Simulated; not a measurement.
## YbZn₁₅S₁₆ (charge +1): single-point calculation (part 1 of 3)

- system: YbZn₁₅S₁₆ (defect cell, 32 atoms in the cell, total charge +1)
- method: DFT PBE+U, scalar-relativistic, plane waves, PAW, Ueff = 6 eV on Yb f, spin-polarised

The structure derives from a Materials Project entry. It belongs to a series of runs on one base structure; here: search for the state of the open shells. Figures and captions count atoms from 1; the log counts them from 0 in places.

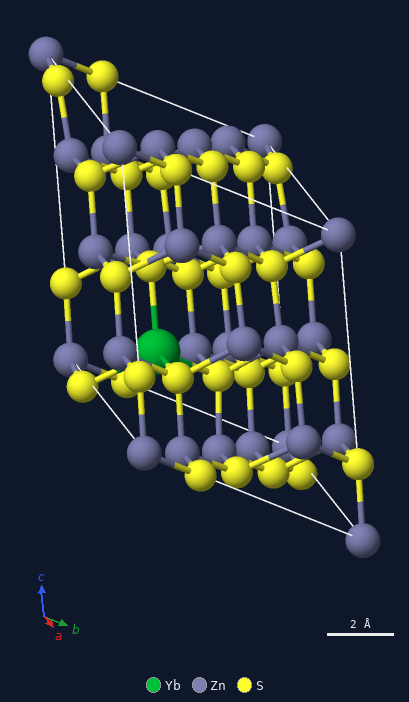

Figure 1. The input geometry (ball-and-stick view of the cell of the calculation, seen slightly off an axis). An atom can appear more than once, as a periodic image. Near neighbours in the periodic cell (some may lie outside the picture): Yb has 4 S at 2.63 Å; Zn has 4 S at 2.33 to 2.35 Å; S has 1 Yb at 2.63 Å and 3 Zn at 2.33 Å; S has 4 Zn at 2.34 to 2.35 Å.

### The input
```yaml
crystal:
  lattice:
    - [5.4423572611, 5.4423572611, 5.4423572611]
    - [-5.4423572611, 5.4423572611, -5.4423572611]
    - [-5.4423572611, -5.4423572611, 5.4423572611]
  atoms:
    - { symbol: Yb, position: [0.5, 0.25, 0.25], spin: 1.0 }
    - { symbol: Zn, position: [0.5, -0.0040816533, 0.5042857873] }
    - { symbol: Zn, position: [0.7542857873, -0.0040816533, 0.25] }
    - { symbol: Zn, position: [0.5, 0.75, 0.75] }
    - { symbol: Zn, position: [0.7540816533, 0.7583674406, 0.5040816533] }
    - { symbol: Zn, position: [0.0, 0.75, 0.25] }
    - { symbol: Zn, position: [0.5, 0.5042857873, -0.0040816533] }
    - { symbol: Zn, position: [0.7540816533, 0.5040816533, 0.7583674406] }
    - { symbol: Zn, position: [0.0083674406, 0.5040816533, 0.5040816533] }
    - { symbol: Zn, position: [0.2459183467, 0.5042857873, 0.25] }
    - { symbol: Zn, position: [0.7542857873, 0.25, -0.0040816533] }
    - { symbol: Zn, position: [0.0, 0.25, 0.75] }
    - { symbol: Zn, position: [0.2459183467, 0.25, 0.5042857873] }
    - { symbol: Zn, position: [-0.0083674406, -0.0042857873, -0.0042857873] }
    - { symbol: Zn, position: [0.2457142127, -0.0042857873, 0.7416325594] }
    - { symbol: Zn, position: [0.2457142127, 0.7416325594, -0.0042857873] }
    - { symbol: S, position: [0.2208190847, -0.0291809153, -0.0291809153] }
    - { symbol: S, position: [0.2488215813, 0.7531227496, 0.25] }
    - { symbol: S, position: [0.5, 0.7531227496, -0.0011784187] }
    - { symbol: S, position: [0.2543011684, 0.5011784187, 0.5011784187] }
    - { symbol: S, position: [0.5, 0.5291809153, 0.25] }
    - { symbol: S, position: [0.7511784187, 0.5011784187, 0.0043011684] }
    - { symbol: S, position: [0.2488215813, 0.25, 0.7531227496] }
    - { symbol: S, position: [0.5, 0.25, 0.5291809153] }
    - { symbol: S, position: [0.7791809153, 0.25, 0.25] }
    - { symbol: S, position: [0.0031227496, 0.25, -0.0011784187] }
    - { symbol: S, position: [0.5, -0.0011784187, 0.7531227496] }
    - { symbol: S, position: [0.7511784187, 0.0043011684, 0.5011784187] }
    - { symbol: S, position: [0.0031227496, -0.0011784187, 0.25] }
    - { symbol: S, position: [0.7456988316, 0.7468772504, 0.7468772504] }
    - { symbol: S, position: [-0.0031227496, 0.7468772504, 0.4956988316] }
    - { symbol: S, position: [-0.0031227496, 0.4956988316, 0.7468772504] }
  host:
    lattice:
      - [0.0, 2.7211786305, 2.7211786305]
      - [2.7211786305, 0.0, 2.7211786305]
      - [2.7211786305, 2.7211786305, 0.0]
    atoms:
      - { symbol: Zn, position: [0.0, 0.0, 0.0] }
      - { symbol: S, position: [0.25, 0.25, 0.25] }
total_charge: 1
basis:
  ecutwfc: 420
  xc_grid: 2
kpoints:
  mp_grid: { grid: [1, 1, 1], shift: [0.0, 0.0, 0.0] }
hamiltonian:
  xc: pbe
  hubbard: { sites: [{ species: Yb, l: f, u_eff: 6.0 }] }
scf:
  occupations: { method: gaussian, width: 0.02 }
output:
  forces: true
  stress: false
  eigenvalues: true
  populations: true
  hubbard: { sites: [{ species: Yb, l: f }] }
magnetization:
  spin_polarized: true
```

Hardware: 8 threads of Arm Neoverse V2, 24 GiB of memory available, shared host.

Run as:
```bash
dft run input.yaml --threads 8 --pin off --max-ram 16384MiB --backend cpu --events-out ev --progress --plain --runs-dir out
```

### What the program printed
```
Yb: projections on atomic orbitals take those of the free atom [Kr 4d10] 4f14 5s2 5p6 5d0 6s2, of charge +0.00 (hamiltonian.pseudopotentials.projection_atoms); the dataset's partial waves leave at most 1.5e-4 of an orbital's norm unspanned inside its sphere
Zn: projections on atomic orbitals take those of the free atom [Ar] 3d10 4s2, of charge +0.00 (hamiltonian.pseudopotentials.projection_atoms); the dataset's partial waves leave at most 6.8e-7 of an orbital's norm unspanned inside its sphere
S: projections on atomic orbitals take those of the free atom [Ne] 3s2 3p4, of charge +0.00 (hamiltonian.pseudopotentials.projection_atoms); the dataset's partial waves leave at most 1.6e-7 of an orbital's norm unspanned inside its sphere
Engine: dft, aarch64-unknown-linux-gnu
Pseudopotentials: kind: paw
Pseudopotential: Yb, paw, valence charge 24, recommended cutoff 420 eV (normal), Yb.paw
Pseudopotential: Zn, paw, valence charge 12, recommended cutoff 420 eV (normal), Zn.paw
Pseudopotential: S, paw, valence charge 6, recommended cutoff 420 eV (normal), S.paw
Functional definition: PBE
  parameter kappa = 0.804
  parameter beta = 0.06672455060314922
  exchange = pbe_x(kappa = kappa, mu = beta*pi^2/3)
  correlation = pbe_c(beta = beta)
Crystal: 32 atoms, lattice volume = 644.794 Å³
Basis set: ecut = 420 eV, 12623 PW (Γ), exchange–correlation on 128×128×128 points (8 copies of the dense FFT grid, shifted against one another)
Bands: 182, of which v1, the nominal top of the filled ones, is band 150 counted from 1 (149 counted from 0)
Symmetry: 24 space group operations
Space group: I-43m (ITA 217), of the structure as read, at distance tolerance 8.6e-5 Å
Magnetic group: BNS 217.78 (UNI 1580), of the structure as read, at distance tolerance 8.6e-5 Å
k-points: 1
Non-local potential: Yb, projectors of the file, l = 0: 3, l = 1: 2, l = 2: 2, l = 3: 3
Non-local potential: Zn, projectors of the file, l = 0: 2, l = 1: 2, l = 2: 3, l = 3: 1
Non-local potential: S, projectors of the file, l = 0: 2, l = 1: 2, l = 2: 2
PAW form: soft (Blöchl's): semilocal exchange-correlation on the pseudo side does not see the compensation charge
PAW one-centre angular grid: Yb, 590 points (default); XC on 64 Gauss nodes
PAW one-centre angular grid: Zn, 590 points (default); XC on 64 Gauss nodes
PAW one-centre angular grid: S, 110 points (default); XC on 64 Gauss nodes
Initial density: superposition of atomic densities (chi_scale 0.1, normalization cell, long waves kept (reshape's long-wave potential 0.15 eV rms))
Starting moments: Σ|m| = 1 μB on 1 of 32 sites
Initial wavefunctions: pseudopotential atomic-orbital guess
Functional: x = pbe(κ = 0.804, μ = 0.2195149727645171), c = pbe(β = 0.06672455060314922)
SCF iter   1: F=—  HF=-78048.363240 eV  |F-HF|=—  |Δ(HF+E_count)|=         —  Δρ=3.16e-2 (↑2.62e-2 ↓3.16e-2)  dr2=1.13e1  dr2_m=1.02e0  M=0.544 μB ∫|m|=0.548 μB  β_m=0.30  ethr=3.10e-3  ⟨swp⟩=6.0  Hψ=1335  notcnv=0  defer=22
preconditioner: auto → Resta (q_TF=auto, 2.400 Å⁻¹)  ε∞=5.9  [insulator: Δε(μ)=2.451 eV  Ē_g=11.376 eV  σ=0.020 eV  W_gap=0.74  n_scr=140 (ndim 8)  ℏωp=25.2 eV  f_vac=0.000  D(μ)=98.78/eV (n_scr^D=1552)  ε∞_Penn≈5.9]
spin=Collinear: Resta preconditioning applied to the charge; magnetization (m = ρ↑ − ρ↓) channel mixes plain (no charge-response kernel on spin).
SCF iter   2: F=—  HF=-78046.814573 eV  |F-HF|=—  |Δ(HF+E_count)|=    1.55e0  Δρ=2.93e-2 (↑1.67e-2 ↓2.93e-2)  dr2=1.29e1  dr2_m=4.84e-1  M=1.000 μB ∫|m|=1.023 μB  β_m=1.00  ethr=3.10e-3  ⟨swp⟩=2.0  Hψ=600  notcnv=0  defer=55
SCF iter   3: F=—  HF=-78047.097231 eV  |F-HF|=—  |Δ(HF+E_count)|=   2.83e-1  Δρ=3.15e-2 (↑1.19e-2 ↓3.15e-2)  dr2=5.77e0  dr2_m=1.88e0  M=0.169 μB ∫|m|=0.216 μB  β_m=0.30  ethr=3.10e-3  ⟨swp⟩=3.0  Hψ=833  notcnv=0  defer=52
SCF iter   4: F=—  HF=-78045.862771 eV  |F-HF|=—  |Δ(HF+E_count)|=    1.23e0  Δρ=2.21e-2 (↑5.23e-3 ↓2.21e-2)  dr2=2.78e0  dr2_m=9.33e-1  M=0.260 μB ∫|m|=0.292 μB  β_m=0.30  ethr=1.93e-3  ⟨swp⟩=2.0  Hψ=617  notcnv=0  defer=52
SCF iter   5: F=—  HF=-78045.465183 eV  |F-HF|=—  |Δ(HF+E_count)|=   3.98e-1  Δρ=1.38e-2 (↑4.38e-3 ↓1.38e-2)  dr2=9.58e-1  dr2_m=4.54e-1  M=0.493 μB ∫|m|=0.513 μB  β_m=0.30  ethr=9.30e-4  ⟨swp⟩=2.5  Hψ=678  notcnv=0  defer=52
SCF iter   6: F=—  HF=-78045.393528 eV  |F-HF|=—  |Δ(HF+E_count)|=   7.17e-2  Δρ=6.60e-3 (↑4.17e-3 ↓6.60e-3)  dr2=8.06e-2  dr2_m=1.64e-1  M=0.922 μB ∫|m|=0.930 μB  β_m=0.30  ethr=3.20e-4  ⟨swp⟩=3.0  Hψ=733  notcnv=0  defer=56
SCF iter   7: F=—  HF=-78045.441125 eV  |F-HF|=—  |Δ(HF+E_count)|=   4.76e-2  Δρ=1.23e-2 (↑3.78e-3 ↓1.23e-2)  dr2=1.94e0  dr2_m=1.12e-1  M=1.000 μB ∫|m|=1.019 μB  β_m=1.00  ethr=2.69e-5  ⟨swp⟩=3.0  Hψ=674  notcnv=0  defer=56
SCF iter   8: F=—  HF=-78045.374390 eV  |F-HF|=—  |Δ(HF+E_count)|=   6.67e-2  Δρ=6.29e-3 (↑6.29e-3 ↓5.83e-3)  dr2=6.11e-3  dr2_m=2.15e-1  M=1.000 μB ∫|m|=1.027 μB  β_m=0.30  ethr=2.69e-5  ⟨swp⟩=3.0  Hψ=696  notcnv=0  defer=56
SCF iter   9: F=—  HF=-78045.407031 eV  |F-HF|=—  |Δ(HF+E_count)|=   3.26e-2  Δρ=6.85e-3 (↑4.15e-3 ↓6.85e-3)  dr2=6.22e-2  dr2_m=1.78e-1  M=1.000 μB ∫|m|=1.030 μB  β_m=0.30  ethr=2.04e-6  ⟨swp⟩=2.5  Hψ=673  notcnv=0  defer=56
SCF iter  10: F=—  HF=-78045.425541 eV  |F-HF|=—  |Δ(HF+E_count)|=   1.85e-2  Δρ=6.26e-3 (↑2.63e-3 ↓6.26e-3)  dr2=1.08e-1  dr2_m=1.16e-1  M=1.000 μB ∫|m|=1.034 μB  β_m=0.30  ethr=2.04e-6  ⟨swp⟩=2.0  Hψ=459  notcnv=0  defer=56
SCF iter  11: F=—  HF=-78045.427047 eV  |F-HF|=—  |Δ(HF+E_count)|=   1.51e-3  Δρ=3.16e-3 (↑1.81e-3 ↓3.16e-3)  dr2=1.43e-2  dr2_m=3.65e-2  M=1.000 μB ∫|m|=1.041 μB  β_m=0.30  ethr=2.04e-6  ⟨swp⟩=3.0  Hψ=639  notcnv=0  defer=56
SCF iter  12: F=—  HF=-78045.429360 eV  |F-HF|=—  |Δ(HF+E_count)|=   2.31e-3  Δρ=1.84e-3 (↑1.26e-3 ↓1.84e-3)  dr2=2.89e-3  dr2_m=1.42e-2  M=1.000 μB ∫|m|=1.045 μB  β_m=0.30  ethr=2.04e-6  ⟨swp⟩=2.0  Hψ=714  notcnv=0  defer=56
Mixer restart at iter 12: flushing history
spin-set hold released at iteration 12 (site moments contracting): the magnetisation degrees of freedom join the quasi-Newton model from the next iteration; the mixer history was flushed
SCF iter  13: F=—  HF=-78045.431913 eV  |F-HF|=—  |Δ(HF+E_count)|=   2.55e-3  Δρ=1.05e-3 (↑1.05e-3 ↓8.27e-4)  dr2=2.59e-2  dr2_m=9.00e-5  M=1.000 μB ∫|m|=1.050 μB  β_m=0.25  ethr=9.66e-7  ⟨swp⟩=3.0  Hψ=621  notcnv=0  defer=56
SCF iter  14: F=—  HF=-78045.432558 eV  |F-HF|=—  |Δ(HF+E_count)|=   6.45e-4  Δρ=2.56e-3 (↑7.20e-4 ↓2.56e-3)  dr2=2.58e-2  dr2_m=1.58e-2  M=1.000 μB ∫|m|=1.047 μB  β_m=0.04  ethr=9.66e-7  ⟨swp⟩=3.0  Hψ=633  notcnv=0  defer=56
SCF iter  15: F=—  HF=-78045.431041 eV  |F-HF|=—  |Δ(HF+E_count)|=   1.52e-3  Δρ=1.28e-3 (↑8.04e-4 ↓1.28e-3)  dr2=1.93e-3  dr2_m=6.41e-3  M=1.000 μB ∫|m|=1.049 μB  β_m=0.06  ethr=9.66e-7  ⟨swp⟩=2.0  Hψ=717  notcnv=0  defer=56
SCF iter  16: F=—  HF=-78045.432261 eV  |F-HF|=—  |Δ(HF+E_count)|=   1.22e-3  Δρ=1.59e-3 (↑4.50e-4 ↓1.59e-3)  dr2=1.02e-2  dr2_m=6.14e-3  M=1.000 μB ∫|m|=1.050 μB  β_m=0.03  ethr=6.46e-7  ⟨swp⟩=2.0  Hψ=602  notcnv=0  defer=56  recentre
SCF iter  17: F=—  HF=-78045.432757 eV  |F-HF|=—  |Δ(HF+E_count)|=   4.97e-4  Δρ=1.81e-3 (↑3.56e-4 ↓1.81e-3)  dr2=1.65e-2  dr2_m=6.95e-3  M=1.000 μB ∫|m|=1.052 μB  β_m=0.06  ethr=6.46e-7  ⟨swp⟩=2.0  Hψ=466  notcnv=0  defer=56
SCF iter  18: F=—  HF=-78045.432418 eV  |F-HF|=—  |Δ(HF+E_count)|=   3.39e-4  Δρ=9.20e-4 (↑6.08e-5 ↓9.20e-4)  dr2=5.94e-3  dr2_m=1.41e-3  M=1.000 μB ∫|m|=1.056 μB  β_m=0.11  ethr=6.46e-7  ⟨swp⟩=2.0  Hψ=602  notcnv=0  defer=56
SCF iter  19: F=—  HF=-78045.432163 eV  |F-HF|=—  |Δ(HF+E_count)|=   2.55e-4  Δρ=1.12e-4 (↑3.46e-5 ↓1.12e-4)  dr2=1.51e-4  dr2_m=1.94e-5  M=1.000 μB ∫|m|=1.057 μB  β_m=0.45  ethr=6.46e-7  ⟨swp⟩=2.0  Hψ=478  notcnv=0  defer=56
SCF iter  20: F=—  HF=-78045.432173 eV  |F-HF|=—  |Δ(HF+E_count)|=   9.74e-6  Δρ=1.10e-4 (↑2.54e-5 ↓1.10e-4)  dr2=1.37e-4  dr2_m=1.48e-5  M=1.000 μB ∫|m|=1.057 μB  β_m=0.58  ethr=5.04e-8  ⟨swp⟩=1.5  Hψ=315  notcnv=0  defer=56
SCF iter  21: F=—  HF=-78045.432171 eV  |F-HF|=—  |Δ(HF+E_count)|=   2.39e-6  Δρ=1.66e-5 (↑1.15e-5 ↓1.66e-5)  dr2=3.02e-6  dr2_m=2.66e-7  M=1.000 μB ∫|m|=1.059 μB  β_m=0.52  ethr=4.59e-8  ⟨swp⟩=2.0  Hψ=316  notcnv=0  defer=56
SCF iter  22: F=—  HF=-78045.432541 eV  |F-HF|=—  |Δ(HF+E_count)|=   3.70e-4  Δρ=8.00e-6 (↑3.22e-6 ↓8.00e-6)  dr2=6.46e-7  dr2_m=5.68e-8  M=1.000 μB ∫|m|=1.059 μB  β_m=0.66  ethr=1.01e-9  ⟨swp⟩=2.0  Hψ=607  notcnv=0  defer=56
SCF iter  23: F=—  HF=-78045.432541 eV  |F-HF|=—  |Δ(HF+E_count)|=   1.68e-7  Δρ=1.36e-5 (↑1.57e-6 ↓1.36e-5)  dr2=1.64e-6  dr2_m=2.57e-7  M=1.000 μB ∫|m|=1.059 μB  β_m=0.78  ethr=2.16e-10  ⟨swp⟩=2.0  Hψ=605  notcnv=0  defer=56  recentre
SCF iter  24: F=—  HF=-78045.432541 eV  |F-HF|=—  |Δ(HF+E_count)|=   2.77e-8  Δρ=4.35e-6 (↑5.15e-7 ↓4.35e-6)  dr2=1.55e-7  dr2_m=2.72e-8  M=1.000 μB ∫|m|=1.059 μB  β_m=0.89  ethr=2.16e-10  ⟨swp⟩=2.0  Hψ=606  notcnv=0  defer=56
SCF iter  25: F=-78045.432541 eV  HF=-78045.432541 eV  |F-HF|=4.92e-9  |Δ(HF+E_count)|=   2.97e-9  Δρ=6.55e-7 (↑1.78e-7 ↓6.55e-7)  dr2=5.58e-9  dr2_m=4.47e-10  M=1.000 μB ∫|m|=1.059 μB  ethr=3.34e-11  ⟨swp⟩=17.0  Hψ=2133  notcnv=0
SCF 1 converged in 25 iterations: F = -78045.432541 eV  dr2 = 5.58e-9
  greatest PAW one-centre occupation: 0.996 electrons in one spin orbital (limit 2), on the Yb atom at site 0 (counted from 0), in its partial waves of l = 0
Symmetry: 6 space group operations
Initial density: read from a saved state, or passed on in memory by an earlier SCF of this step, an earlier step, the calling program or the single point that the run made first
Starting moments: Σ|m| = 1 μB on 1 of 32 sites; this step starts from the density that it was given
iter 1 solved again at ethr=1.80e-11 eV; its pass at ethr=3.34e-7 eV (dr2=5.38e-8 eV) is discarded
SCF iter   1: F=—  HF=-78045.432541 eV  |F-HF|=—  |Δ(HF+E_count)|=         —  Δρ=6.56e-7 (↑1.79e-7 ↓6.56e-7)  dr2=5.59e-9  dr2_m=4.47e-10  M=1.000 μB ∫|m|=1.059 μB  ethr=1.80e-11  ⟨swp⟩=3.0  Hψ=5765  notcnv=0
preconditioner: auto → Resta (q_TF=auto, 2.400 Å⁻¹)  ε∞=6.5  [insulator: Δε(μ)=2.130 eV  Ē_g=10.698 eV  σ=0.020 eV  W_gap=0.67  n_scr=140 (ndim 8)  ℏωp=25.2 eV  f_vac=0.040  D(μ)=77.13/eV (n_scr^D=1060)  ε∞_Penn≈6.5]
spin=Collinear: Resta preconditioning applied to the charge; magnetization (m = ρ↑ − ρ↓) channel mixes plain (no charge-response kernel on spin).
SCF iter   2: F=—  HF=-78045.438489 eV  |F-HF|=—  |Δ(HF+E_count)|=   5.95e-3  Δρ=1.32e-3 (↑2.48e-4 ↓1.32e-3)  dr2=1.20e-2  dr2_m=2.02e-3  M=1.000 μB ∫|m|=1.060 μB  ethr=3.34e-7  ⟨swp⟩=2.0  Hψ=1716  notcnv=0
SCF iter   3: F=—  HF=-78045.438796 eV  |F-HF|=—  |Δ(HF+E_count)|=   3.08e-4  Δρ=3.12e-4 (↑8.57e-5 ↓3.12e-4)  dr2=1.07e-3  dr2_m=1.28e-4  M=1.000 μB ∫|m|=1.069 μB  ethr=3.34e-7  ⟨swp⟩=2.0  Hψ=1338  notcnv=0
SCF iter   4: F=—  HF=-78045.438746 eV  |F-HF|=—  |Δ(HF+E_count)|=   5.00e-5  Δρ=2.85e-5 (↑1.29e-5 ↓2.85e-5)  dr2=9.11e-6  dr2_m=1.34e-6  M=1.000 μB ∫|m|=1.070 μB  ethr=3.34e-7  ⟨swp⟩=2.0  Hψ=771  notcnv=0
SCF iter   5: F=—  HF=-78045.438745 eV  |F-HF|=—  |Δ(HF+E_count)|=   1.47e-6  Δρ=3.48e-6 (↑3.48e-6 ↓3.43e-6)  dr2=3.15e-7  dr2_m=1.78e-8  M=1.000 μB ∫|m|=1.070 μB  ethr=5.30e-9  ⟨swp⟩=2.0  Hψ=1047  notcnv=0
SCF iter   6: F=-78045.438745 eV  HF=-78045.438745 eV  |F-HF|=9.87e-9  |Δ(HF+E_count)|=   4.76e-8  Δρ=9.40e-7 (↑5.28e-7 ↓9.40e-7)  dr2=1.30e-8  dr2_m=1.85e-9  M=1.000 μB ∫|m|=1.070 μB  ethr=3.34e-11  ⟨swp⟩=2.0  Hψ=1329  notcnv=0
SCF iter   7: F=-78045.438745 eV  HF=-78045.438745 eV  |F-HF|=9.88e-9  |Δ(HF+E_count)|=    0.00e0  Δρ=9.41e-7 (↑5.28e-7 ↓9.41e-7)  dr2=1.30e-8  dr2_m=1.85e-9  M=1.000 μB ∫|m|=1.070 μB  ethr=4.36e-12  ⟨swp⟩=2.0  Hψ=1477  notcnv=0
SCF 2 converged in 7 iterations: F = -78045.438745 eV  dr2 = 1.30e-8
Initial wavefunctions: those read from a saved state, or passed on in memory by an earlier step or the calling program
iter 1 solved again at ethr=4.76e-12 eV; its pass at ethr=3.10e-3 eV (dr2=1.42e-8 eV) is discarded
SCF iter   1: F=—  HF=-78045.438745 eV  |F-HF|=—  |Δ(HF+E_count)|=         —  Δρ=9.41e-7 (↑5.28e-7 ↓9.41e-7)  dr2=1.30e-8  dr2_m=1.85e-9  M=1.000 μB ∫|m|=1.070 μB  β_m=0.30  ethr=4.76e-12  ⟨swp⟩=3.5  Hψ=1234  notcnv=0  defer=1
preconditioner: auto → Resta (q_TF=auto, 2.400 Å⁻¹)  ε∞=6.5  [insulator: Δε(μ)=2.124 eV  Ē_g=10.703 eV  σ=0.020 eV  W_gap=0.51  n_scr=140 (ndim 8)  ℏωp=25.2 eV  f_vac=0.040  D(μ)=59.24/eV (n_scr^D=682)  ε∞_Penn≈6.5]
spin=Collinear: Resta preconditioning applied to the charge; magnetization (m = ρ↑ − ρ↓) channel mixes plain (no charge-response kernel on spin).
SCF iter   2: F=-78045.438745 eV  HF=-78045.438745 eV  |F-HF|=7.57e-9  |Δ(HF+E_count)|=  9.02e-10  Δρ=5.93e-7 (↑3.70e-7 ↓5.93e-7)  dr2=4.77e-9  dr2_m=3.35e-10  M=1.000 μB ∫|m|=1.070 μB  ethr=4.35e-12  ⟨swp⟩=15.5  Hψ=1954  notcnv=0
SCF 3 converged in 2 iterations: F = -78045.438745 eV  dr2 = 4.77e-9
Symmetry: 2 space group operations
iter 1 solved again at ethr=1.93e-11 eV; its pass at ethr=3.34e-7 eV (dr2=5.78e-8 eV) is discarded
```

The PBE+U single point behind this (32 atoms in its input) needed 60 s of wall time on 8 threads of Arm Neoverse V2. The machine was shared with other jobs. The program was a development build.
